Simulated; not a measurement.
# GaP: electron bands

GaP in the hexagonal space group P6₃mc; a = 3.843 Å and c = 6.334 Å. These bands were computed with r²SCAN (a plane-wave cutoff of 500 eV and 12 × 12 × 4 k-points). Dots are the computed points. Zero is the top of the valence band.

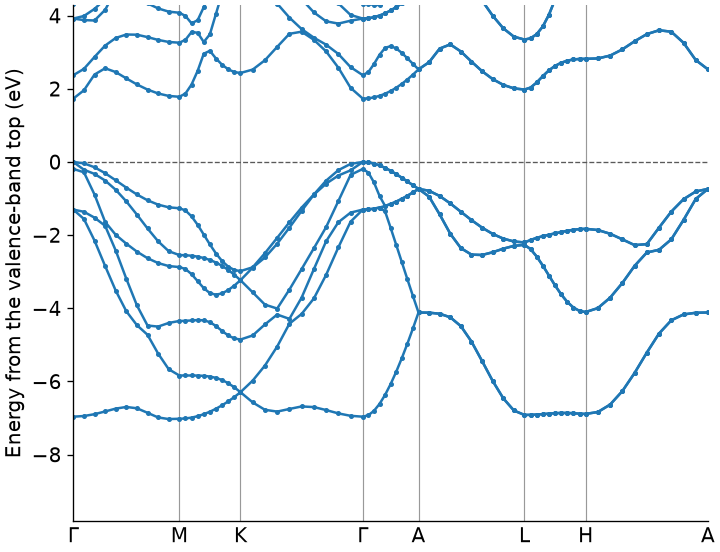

**Where on the path is the highest filled state?** At Γ.

**Where does the lowest empty state lie?** At Γ.

**Is the gap on this path direct, and how large is it?** Direct, 1.73 eV.

The run (SCF and bands, r2SCAN, GaP, 4 atoms, k-mesh 12×12×4, cutoff 500 eV) took 6.5 s on 1 × NVIDIA H100 80GB HBM3 (shared by up to 6 runs) with 3 threads of AMD EPYC 7R13 (Zen 3), shared host.
